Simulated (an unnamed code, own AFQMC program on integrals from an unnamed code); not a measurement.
# CH9N3Sn+ (doublet): AFQMC on the coupled-cluster ladder as a vertical ion, def2-SVP, part 2 of 2

unnamed code, Gaussian basis, and an in-house AFQMC program on its integrals; all values are calculated; def2-SVP, frozen cores.

### 8 CCSD(T) on UHF

in.yaml reads:

```yaml
crystal:
  periodic: [false, false, false]
  atoms:
    - {symbol: C, position_ang: [-1.562805, 1.229275, -0.024100]}
    - {symbol: Sn, position_ang: [0.144391, -0.069938, 0.031691]}
    - {symbol: N, position_ang: [1.709754, 0.372619, 1.255419]}
    - {symbol: N, position_ang: [-0.478562, -1.867930, 0.784013]}
    - {symbol: N, position_ang: [1.028107, -0.012795, -1.811600]}
    - {symbol: H, position_ang: [-2.067109, 1.155431, -0.998637]}
    - {symbol: H, position_ang: [-2.268317, 0.947807, 0.770319]}
    - {symbol: H, position_ang: [-1.243435, 2.269802, 0.128920]}
    - {symbol: H, position_ang: [1.462172, 0.355315, 2.242614]}
    - {symbol: H, position_ang: [2.135447, 1.275468, 1.055998]}
    - {symbol: H, position_ang: [0.231977, -2.595580, 0.729210]}
    - {symbol: H, position_ang: [-1.321507, -2.230868, 0.342990]}
    - {symbol: H, position_ang: [0.394589, -0.213007, -2.583014]}
    - {symbol: H, position_ang: [1.822299, -0.644800, -1.894925]}
basis:
  gaussian: {orbitals: def2-TZVPP}
total_charge: 1
magnetization: {spin_polarized: true, initial_magnetization: 1}
correlation: {method: ccsd_t, electrons: outside_noble_gas}
```

Command:

```bash
$ dft run in.yaml --threads 1 --pin off --events-out ev --progress --plain --max-ram 24576MiB --backend cuda --devices 0, --max-vram 18GiB
```

Standard output:

```text
Functional definition: HF
  name "HF"
  cite "Fock, Z. Phys. 61, 126 (1930) doi:10.1007/BF01340294"
  parent pbe
  exchange = exact_x
  correlation = 0
1926 factors; integrals over basis functions are off by at most 1.2e-3 eV
mean field evaluation 1: about -11408.4578 eV, gradient 4.7e1 eV
mean field evaluation 2: about -11408.4603 eV, gradient 4.7e1 eV
mean field evaluation 4: about -11417.8771 eV, gradient 4.3e0 eV
mean field evaluation 8: about -11418.6426 eV, gradient 8.3e-1 eV
mean field evaluation 16: about -11418.6893 eV, gradient 4.3e-4 eV
mean field evaluation 32: about -11418.6570 eV, gradient 3.9e-1 eV
mean field evaluation 64: about -11418.6750 eV, gradient 1.7e0 eV
mean field evaluation 96: about -11417.8195 eV, gradient 1.2e-2 eV
mean field evaluation 128: about -11417.7220 eV, gradient 2.5e0 eV
mean field evaluation 160: about -11415.0616 eV, gradient 1.7e1 eV
mean field evaluation 192: about -11415.4825 eV, gradient 4.9e-1 eV
mean field evaluation 224: about -11416.5457 eV, gradient 3.4e-1 eV
mean field evaluation 256: about -11417.4832 eV, gradient 6.1e0 eV
mean field evaluation 288: about -11415.5714 eV, gradient 1.5e-1 eV
mean field evaluation 320: about -11417.8072 eV, gradient 1.5e-4 eV
mean field -11418.73941706 eV, -419.6309336773 hartree, gradient 2.6e-6 eV, S^2 0.794701; 12 other end points of the search recorded, 0 dependent functions left out
determinant -11418.73941706 eV, -419.6309336773 hartree, with singles and doubles -11444.68448306 eV, -420.5843972667 hartree
determinant -11418.73321861 eV, -419.6307058887 hartree, with singles and doubles -11444.68239826 eV, -420.5843206517 hartree
determinant -11418.68929184 eV, -419.6290916094 hartree, with singles and doubles -11444.51164814 eV, -420.5780457006 hartree
determinant -11418.65798433 eV, -419.6279410797 hartree, with singles and doubles -11444.78122803 eV, -420.5879525787 hartree
determinant -11417.81953477 eV, -419.5971286266 hartree, with singles and doubles -11444.17363931 eV, -420.5656241050 hartree
determinant -11417.80720736 eV, -419.5966756026 hartree, with singles and doubles -11444.15986137 eV, -420.5651177753 hartree
determinant -11416.56174424 eV, -419.5509056773 hartree, with singles and doubles -11443.26168464 eV, -420.5321103891 hartree
determinant -11415.47837794 eV, -419.5110927002 hartree, with singles and doubles -11441.73161762 eV, -420.4758814633 hartree
determinant -11418.73941706 eV, -419.6309336773 hartree, with singles and doubles -11444.41459340 eV, -420.5744790046 hartree
determinant -11418.73321861 eV, -419.6307058887 hartree, with singles and doubles -11444.41290032 eV, -420.5744167850 hartree
determinant -11418.68929184 eV, -419.6290916094 hartree, with singles and doubles -11444.23831982 eV, -420.5680010700 hartree
determinant -11418.65798433 eV, -419.6279410797 hartree, with singles and doubles -11444.52041984 eV, -420.5783680545 hartree
determinant -11418.73941706 eV, -419.6309336773 hartree, with singles and doubles -11444.47802010 eV, -420.5768098930 hartree
determinant -11418.73321861 eV, -419.6307058887 hartree, with singles and doubles -11444.47703176 eV, -420.5767735722 hartree
determinant -11418.68929184 eV, -419.6290916094 hartree, with singles and doubles -11444.25896523 eV, -420.5687597747 hartree
determinant -11418.65798433 eV, -419.6279410797 hartree, with singles and doubles -11444.52581031 eV, -420.5785661508 hartree
determinant -11417.81953477 eV, -419.5971286266 hartree, with singles and doubles -11444.37777143 eV, -420.5731258223 hartree
determinant -11417.80720736 eV, -419.5966756026 hartree, with singles and doubles -11444.40026547 eV, -420.5739524630 hartree
13 core orbitals not correlated: weight in the atoms' cores, before any rotation towards them, 0.922 or more for the frozen orbitals, at most 0.074 for the correlated occupied ones
reference -11418.65798433 eV, -419.6279410797 hartree; 16, 15 occupied and 271, 272 virtual orbitals, 1926 factors
second order -24.29796720 eV of doubles, -0.00000000 eV of singles
cycle   1  -24.91068444 eV  change   -7.0e-1 eV  update   1.3e-1
cycle   2  -25.63414951 eV  change   -7.2e-1 eV  update   4.8e-2
cycle   3  -25.86761344 eV  change   -2.3e-1 eV  update   3.5e-2
cycle   4  -25.86308141 eV  change    4.5e-3 eV  update   1.5e-2
cycle   5  -25.86243452 eV  change    6.5e-4 eV  update   6.6e-3
cycle   6  -25.86641857 eV  change   -4.0e-3 eV  update   2.4e-3
cycle   7  -25.86690441 eV  change   -4.9e-4 eV  update   1.3e-3
cycle   8  -25.86761928 eV  change   -7.1e-4 eV  update   6.9e-4
cycle   9  -25.86784340 eV  change   -2.2e-4 eV  update   4.2e-4
cycle  10  -25.86761394 eV  change    2.3e-4 eV  update   2.8e-4
cycle  11  -25.86775536 eV  change   -1.4e-4 eV  update   2.1e-4
cycle  12  -25.86781110 eV  change   -5.6e-5 eV  update   1.4e-4
cycle  13  -25.86781201 eV  change   -9.1e-7 eV  update   1.1e-4
cycle  14  -25.86783760 eV  change   -2.6e-5 eV  update   7.4e-5
cycle  15  -25.86779424 eV  change    4.3e-5 eV  update   5.1e-5
cycle  16  -25.86780241 eV  change   -8.2e-6 eV  update   2.8e-5
cycle  17  -25.86781106 eV  change   -8.7e-6 eV  update   1.8e-5
perturbative correction -1.06979991 eV, -0.0393144216 hartree
WARN: these amplitudes may be one of several solutions (largest doubles amplitude 0.06, level shift 0.15 eV)
Total energy: -11445.59559530 eV, -420.6178800239 hartree
```

Wall time 3.2 min (1 × NVIDIA H100 80GB HBM3 with 1 thread of AMD EPYC 7R13 (Zen 3), shared host); peak host memory 3.5 GiB.

From the report: ⟨S²⟩ of the determinant 0.974 (pure doublet: 0.75); correlation -26.9376 eV; T1 0.028; largest double amplitude 0.06. The report flags that the cluster equations may have other roots.

### 9 B2PLYP (unrestricted)

Changes to in.yaml since step 8:

```diff
@@ -18,5 +18,6 @@
 basis:
-  gaussian: {orbitals: def2-TZVPP}
+  gaussian: {orbitals: def2-SVP}
 total_charge: 1
 magnetization: {spin_polarized: true, initial_magnetization: 1}
-correlation: {method: ccsd_t, electrons: outside_noble_gas}
+hamiltonian: {xc: {name: B2PLYP}}
+correlation: {electrons: outside_noble_gas}
```

Command:

```bash
$ dft run in.yaml --threads 1 --pin off --events-out ev --progress --plain --max-ram 8192MiB --backend cpu
```

Standard output:

```text
Functional definition: B2PLYP
  name "B2PLYP"
  cite "Grimme, J. Chem. Phys. 124, 034108 (2006) doi:10.1063/1.2148954"
  cite "Becke, Phys. Rev. A 38, 3098 (1988) doi:10.1103/PhysRevA.38.3098"
  cite "Lee, Yang & Parr, Phys. Rev. B 37, 785 (1988) doi:10.1103/PhysRevB.37.785"
  parameter a = 0.53
  parameter c = 0.27
  exchange = (1 - a)*b88_x + a*exact_x
  correlation = (1 - c)*lyp_c + c*(mp2_os + mp2_ss)
1389 factors; integrals over basis functions are off by at most 1.3e-3 eV
mean field evaluation 1: about -11436.8575 eV, gradient 5.9e1 eV
mean field evaluation 2: about -11436.8581 eV, gradient 5.9e1 eV
mean field evaluation 4: about -11450.1123 eV, gradient 1.8e1 eV
mean field evaluation 8: about -11451.8086 eV, gradient 4.6e-1 eV
mean field evaluation 16: about -11451.8181 eV, gradient 2.7e-2 eV
mean field evaluation 32: about -11452.0340 eV, gradient 2.2e0 eV
mean field evaluation 64: about -11451.9121 eV, gradient 1.1e0 eV
mean field -11452.15725381 eV, -420.8590165264 hartree, gradient 2.0e-6 eV, S^2 0.830634; 6 other end points of the search recorded, 0 dependent functions left out
13 core orbitals not correlated: weight in the atoms' cores, before any rotation towards them, 0.960 or more for the frozen orbitals, at most 0.037 for the correlated occupied ones
reference -11452.15742758 eV, -420.8590229125 hartree; 16, 15 occupied and 98, 99 virtual orbitals, 1389 factors
second order -24.75315413 eV of doubles, -0.00000000 eV of singles
Total energy: -11458.84077920 eV, -421.1046315543 hartree
```

Run time: 42 s. Hardware: 1 thread of AMD EPYC 7R13 (Zen 3), shared host; peak memory 3.1 GiB.

From the report: ⟨S²⟩ of the determinant 0.831 (pure doublet: 0.75).

### 10 MP2 on UHF

Changes to in.yaml since step 9:

```diff
@@ -18,6 +18,5 @@
 basis:
-  gaussian: {orbitals: def2-SVP}
+  gaussian: {orbitals: "def2-QZVPP.json"}
 total_charge: 1
 magnetization: {spin_polarized: true, initial_magnetization: 1}
-hamiltonian: {xc: {name: B2PLYP}}
-correlation: {electrons: outside_noble_gas}
+correlation: {method: mp2, electrons: outside_noble_gas}
```

Command:

```bash
$ dft run in.yaml --threads 1 --pin off --events-out ev --progress --plain --max-ram 24576MiB --backend cuda --devices 0, --max-vram 18GiB
```

Standard output:

```text
Functional definition: HF
  name "HF"
  cite "Fock, Z. Phys. 61, 126 (1930) doi:10.1007/BF01340294"
  parent pbe
  exchange = exact_x
  correlation = 0
3490 factors; integrals over basis functions are off by at most 9.3e-4 eV
mean field evaluation 1: about -11408.2280 eV, gradient 4.9e1 eV
mean field evaluation 2: about -11408.2316 eV, gradient 4.9e1 eV
mean field evaluation 4: about -11418.2013 eV, gradient 4.5e0 eV
mean field evaluation 8: about -11418.9745 eV, gradient 8.5e-1 eV
mean field evaluation 16: about -11419.0252 eV, gradient 1.4e-5 eV
mean field evaluation 32: about -11419.0081 eV, gradient 1.4e0 eV
mean field evaluation 64: about -11419.0195 eV, gradient 1.5e0 eV
mean field -11419.07516239 eV, -419.6432720908 hartree, gradient 3.0e-6 eV, S^2 0.794007; 7 other end points of the search recorded, 0 dependent functions left out
13 core orbitals not correlated: weight in the atoms' cores, before any rotation towards them, 0.765 or more for the frozen orbitals, at most 0.228 for the correlated occupied ones
reference -11419.07516239 eV, -419.6432720908 hartree; 16, 15 occupied and 551, 552 virtual orbitals, 3490 factors
second order -25.99259838 eV of doubles, -0.00000000 eV of singles
Total energy: -11445.06776077 eV, -420.5984824629 hartree
```

It took 16 s on 1 × NVIDIA H100 80GB HBM3 with 1 thread of AMD EPYC 7R13 (Zen 3), shared host; peak host memory 3.1 GiB.

From the report: ⟨S²⟩ of the determinant 0.794 (pure doublet: 0.75).

### 11 Phaseless AFQMC, CISD trial on UHF

It reads the integrals that the CCSD(T) run on this determinant wrote.

Command:

```bash
$ afqmc ham --method phaseless --trial cisd --walkers 600 --populations 10 --least-time 60 --time-step 0.005 --steps-per-block 50 --equilibration-blocks 28 --max-blocks 4000 --target-error 0.00034 --factor-cut 1e-05 --start spin_pure --seed 6758 --release-times 0.21,0.42,0.63,0.9 --release-step 0.03 --release-every 5 --taylor-order 6
```

Standard output:

```text
orbitals 114  electrons 16 15  factors 1008 of 1389
reference energy -419.35773364 Eh
CCSD correlation -0.78706429 Eh in 21 cycles, weight of the determinant in the CISD state 0.7316
energy of the start -420.100322 Eh
 block  time / (1/Eh)  mean weight  energy / Eh
     1     0.250  0.9989  -420.092951
     2     0.500  0.9997  -420.119438
     3     0.750  1.0021  -420.139435
     4     1.000  1.0000  -420.152597
     5     1.250  0.9997  -420.162674
     6     1.500  0.9973  -420.161313
     7     1.750  1.0012  -420.163570
     8     2.000  1.0004  -420.167588
     9     2.250  1.0002  -420.169560
    10     2.500  0.9990  -420.165617
    13     3.250  1.0014  -420.176491
    17     4.250  0.9998  -420.175935
    21     5.250  0.9995  -420.168852
    25     6.250  1.0014  -420.171831
    29     7.250  1.0008  -420.177260
    33     8.250  0.9997  -420.168459
    37     9.250  0.9998  -420.177165
    41    10.250  0.9992  -420.160972
    45    11.250  0.9991  -420.172684
    49    12.250  1.0010  -420.172917
    53    13.250  1.0016  -420.174064
    57    14.250  0.9993  -420.166561
    61    15.250  0.9991  -420.174741
    65    16.250  1.0002  -420.170697
    69    17.250  0.9990  -420.168597
    73    18.250  0.9978  -420.167815
    77    19.250  0.9995  -420.178426
    81    20.250  1.0005  -420.167108
    85    21.250  0.9996  -420.167133
    89    22.250  1.0015  -420.168432
    93    23.250  0.9997  -420.176665
    97    24.250  0.9989  -420.179329
   101    25.250  1.0001  -420.168175
   105    26.250  1.0005  -420.162895
   109    27.250  1.0015  -420.166977
   113    28.250  0.9989  -420.167642
   117    29.250  1.0006  -420.170747
   121    30.250  0.9990  -420.178935
   125    31.250  0.9980  -420.174473
   129    32.250  0.9994  -420.166541
   133    33.250  1.0007  -420.173581
   137    34.250  1.0002  -420.170836
   141    35.250  1.0009  -420.164371
   145    36.250  0.9977  -420.164827
   149    37.250  0.9981  -420.175833
   153    38.250  0.9994  -420.164760
   157    39.250  0.9995  -420.163731
   161    40.250  0.9993  -420.170115
   165    41.250  0.9989  -420.173633
   169    42.250  1.0009  -420.162156
   173    43.250  0.9986  -420.159718
   177    44.250  1.0022  -420.170542
   181    45.250  0.9980  -420.176672
error from the spread of 10 populations
released: time / (1/Eh)  energy / Eh  error  mean overlap
  0.21  -420.171356  0.000964  1.0008
  0.42  -420.168957  0.000705  1.0178
  0.63  -420.171607  0.001069  1.0103
  0.90  -420.171662  0.001473  1.0163
energy -420.170437 +/- 0.000726 Eh
```

Energy -11433.4200 ± 0.0198 eV. Caveats: constraint bias not in the error; error above the target; other roots.

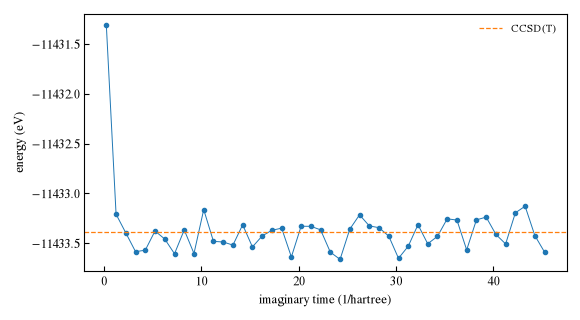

Block energies along the walk.

### 12 CCSD(T) on ROHF

Changes to in.yaml since step 10:

```diff
@@ -18,5 +18,5 @@
 basis:
-  gaussian: {orbitals: "def2-QZVPP.json"}
+  gaussian: {orbitals: def2-SVP}
 total_charge: 1
-magnetization: {spin_polarized: true, initial_magnetization: 1}
-correlation: {method: mp2, electrons: outside_noble_gas}
+magnetization: {spin_polarized: false, initial_magnetization: 1}
+correlation: {method: ccsd_t, electrons: outside_noble_gas, hamiltonian_folder: ham}
```

Command:

```bash
$ dft run in.yaml --threads 1 --pin off --events-out ev --progress --plain --max-ram 24576MiB --backend cuda --devices 0, --max-vram 18GiB
```

Standard output:

```text
Functional definition: HF
  name "HF"
  cite "Fock, Z. Phys. 61, 126 (1930) doi:10.1007/BF01340294"
  parent pbe
  exchange = exact_x
  correlation = 0
1389 factors; integrals over basis functions are off by at most 1.3e-3 eV
mean field evaluation 1: about -11402.4524 eV, gradient 5.8e1 eV
mean field evaluation 2: about -11402.4649 eV, gradient 5.8e1 eV
mean field evaluation 4: about -11408.5699 eV, gradient 2.7e1 eV
mean field evaluation 8: about -11410.2917 eV, gradient 9.3e0 eV
mean field evaluation 16: about -11411.2101 eV, gradient 1.2e0 eV
mean field evaluation 32: about -11410.4188 eV, gradient 8.8e0 eV
mean field evaluation 64: about -11410.6146 eV, gradient 6.4e0 eV
mean field evaluation 96: about -11411.2246 eV, gradient 6.3e-1 eV
mean field evaluation 128: about -11411.2202 eV, gradient 1.4e-3 eV
mean field evaluation 160: about -11408.2409 eV, gradient 7.5e0 eV
mean field evaluation 192: about -11410.4484 eV, gradient 1.3e-1 eV
mean field evaluation 224: about -11408.7634 eV, gradient 4.7e0 eV
mean field -11411.23584540 eV, -419.3551825049 hartree, gradient 2.4e-6 eV, S^2 0.750000; 7 other end points of the search recorded, 0 dependent functions left out
mean field evaluation 256: about -11402.5607 eV, gradient 4.1e1 eV
mean field evaluation 288: about -11411.3730 eV, gradient 1.3e-3 eV
determinant -11411.23584540 eV, -419.3551825049 hartree, with singles and doubles -11432.56206877 eV, -420.1389067583 hartree
determinant -11411.22871706 eV, -419.3549205434 hartree, with singles and doubles -11432.56085289 eV, -420.1388620756 hartree
determinant -11411.22023953 eV, -419.3546089999 hartree, with singles and doubles -11432.40276975 eV, -420.1330526272 hartree
determinant -11410.46311910 eV, -419.3267853372 hartree, with singles and doubles -11432.67114375 eV, -420.1429151899 hartree
determinant -11410.04146251 eV, -419.3112897432 hartree, with singles and doubles -11432.34480389 eV, -420.1309224212 hartree
determinant -11411.23584540 eV, -419.3551825049 hartree, with singles and doubles -11432.65477166 eV, -420.1423135267 hartree
determinant -11411.22871706 eV, -419.3549205434 hartree, with singles and doubles -11432.65410623 eV, -420.1422890728 hartree
determinant -11411.22023953 eV, -419.3546089999 hartree, with singles and doubles -11432.42411171 eV, -420.1338369299 hartree
determinant -11410.46311910 eV, -419.3267853372 hartree, with singles and doubles -11432.67145727 eV, -420.1429267117 hartree
determinant -11410.04146251 eV, -419.3112897432 hartree, with singles and doubles -11432.66236634 eV, -420.1425926260 hartree
mean field evaluation 320: about -11410.2027 eV, gradient 8.4e0 eV
13 core orbitals not correlated: weight in the atoms' cores, before any rotation towards them, 0.959 or more for the frozen orbitals, at most 0.038 for the correlated occupied ones
reference -11410.46311910 eV, -419.3267853372 hartree; 16, 15 occupied and 98, 99 virtual orbitals, 1389 factors
second order -20.75603925 eV of doubles, -0.31495058 eV of singles
cycle   1  -20.81825430 eV  change    -3.1e0 eV  update   1.1e-1
cycle   2  -22.08623686 eV  change    -1.3e0 eV  update   4.6e-2
cycle   3  -22.19781687 eV  change   -1.1e-1 eV  update   1.6e-2
cycle   4  -22.20950084 eV  change   -1.2e-2 eV  update   6.1e-3
cycle   5  -22.20801755 eV  change    1.5e-3 eV  update   3.3e-3
cycle   6  -22.20753019 eV  change    4.9e-4 eV  update   1.9e-3
cycle   7  -22.20907019 eV  change   -1.5e-3 eV  update   9.7e-4
cycle   8  -22.20808791 eV  change    9.8e-4 eV  update   4.6e-4
cycle   9  -22.20820105 eV  change   -1.1e-4 eV  update   2.5e-4
cycle  10  -22.20831597 eV  change   -1.1e-4 eV  update   1.7e-4
cycle  11  -22.20833400 eV  change   -1.8e-5 eV  update   1.5e-4
cycle  12  -22.20813764 eV  change    2.0e-4 eV  update   1.3e-4
cycle  13  -22.20822430 eV  change   -8.7e-5 eV  update   9.9e-5
cycle  14  -22.20839371 eV  change   -1.7e-4 eV  update   6.0e-5
cycle  15  -22.20838038 eV  change    1.3e-5 eV  update   3.8e-5
cycle  16  -22.20831094 eV  change    6.9e-5 eV  update   2.9e-5
cycle  17  -22.20830405 eV  change    6.9e-6 eV  update   2.4e-5
cycle  18  -22.20833892 eV  change   -3.5e-5 eV  update   1.7e-5
cycle  19  -22.20834574 eV  change   -6.8e-6 eV  update   1.0e-5
perturbative correction -0.72380797 eV, -0.0265994523 hartree
WARN: these amplitudes may be one of several solutions (largest doubles amplitude 0.09, level shift 7.34 eV)
Total energy: -11433.39527281 eV, -420.1695264420 hartree
```

It took 20 s on 1 × NVIDIA H100 80GB HBM3 with 1 thread of AMD EPYC 7R13 (Zen 3), shared host; peak host memory 3.8 GiB.

From the report: correlation -22.9322 eV; T1 0.021; largest double amplitude 0.09. The report flags that the cluster equations may have other roots.

This run also writes the integrals to the folder ham.

### 13 AFQMC on the ladder

On the UHF determinant, counted from CCSD(T) (a yardstick, not exact):

```csv
level,energy (eV),from CCSD(T) (kcal/mol),statistical error (kcal/mol)
HF,-11411.3053,+509.19,
MP2,-11430.8982,+57.36,
CCSD,-11432.7223,+15.30,
CCSD(T),-11433.3858,0.00,
"Phaseless AFQMC, CISD trial, step 0.005, 600 walkers",-11433.4200,-0.79,0.46
```

The functionals' totals stand on their own zeros and serve differences with other points: PBE -11465.988 eV; r2SCAN -11471.943 eV; PBE0 -11466.344 eV; B3LYP -11474.820 eV; wB97M-V -11468.256 eV; B2PLYP -11458.841 eV.

### 14 Outcome

The summary covers parts 1 to 2.

| quantity | value |
| --- | --- |
| Phaseless AFQMC, CISD trial on UHF from CCSD(T) | -0.79 ± 0.46 kcal/mol |

**Reading.** On UHF the phaseless walk with the CISD trial lies -0.79 kcal/mol from CCSD(T), within three error bars. Error bars are statistical and leave out the constraint, the time step and what remains of the start. Sn carries a core potential, and spin-orbit coupling is left out.
